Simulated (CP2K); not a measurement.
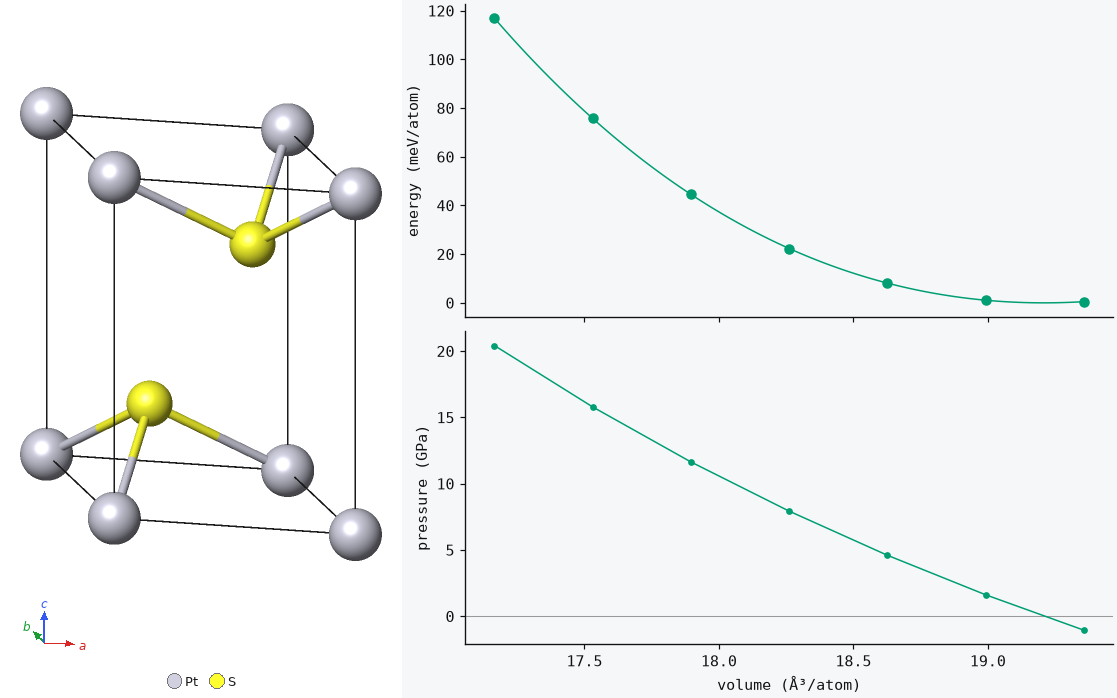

Plotted: energy and pressure against volume for PtS₂, space group P-3m1 (No. 164). The conventional cell is drawn beside the plot.

Structure:
```
Pt S
1.0
     3.54320    0.00000    0.00000
    -1.77160    3.06850    0.00000
     0.00000    0.00000    5.03880
Pt S
1 2
Direct
  0.00000 0.00000 0.00000
  0.66667 0.33333 0.77300
  0.33333 0.66667 0.22700
```

Calculation (CP2K 2026.2): DFT in Gaussian orbitals with a plane-wave density, no spin polarisation; energies at scaled volumes of the given cell, shape and fractions fixed, counted from the fit's minimum, third-order Birch-Murnaghan fit. Level: PBEsol.

k mesh 9×9×5; occupations Fermi–Dirac; smearing width 0.05 eV; potentials GTH PBE with UZH TZVP basis; density cutoff 6123 eV; program settings ngrids 5, basis sets Pt TZVP-MOLOPT-PBE-GTH-q18, basis sets S TZVP-MOLOPT-PBE-GTH-q6, cutoff ry 450 Ry, rel cutoff ry 60 Ry.

Give the fitted equation-of-state parameters.

A third-order Birch–Murnaghan fit gives V0 = 19.21 Å³/atom, B0 = 139 GPa and B′ = 4.7.

What does the pressure do across the range?

It falls from 20.42 GPa at volume 17.17 Å³/atom to −1.05 GPa at 19.36 Å³/atom, and changes sign near 19.21 Å³/atom.

Limits of the calculation: spin-orbit coupling left out, heavy elements; shape and atomic fractions are frozen while scaling, which makes layered, chain and framework solids too stiff.

Timing: the PBEsol equation of state behind this (3 atoms in its input) took 3.5 min on one thread of Arm Neoverse V1. The host was shared, so the time is rough.
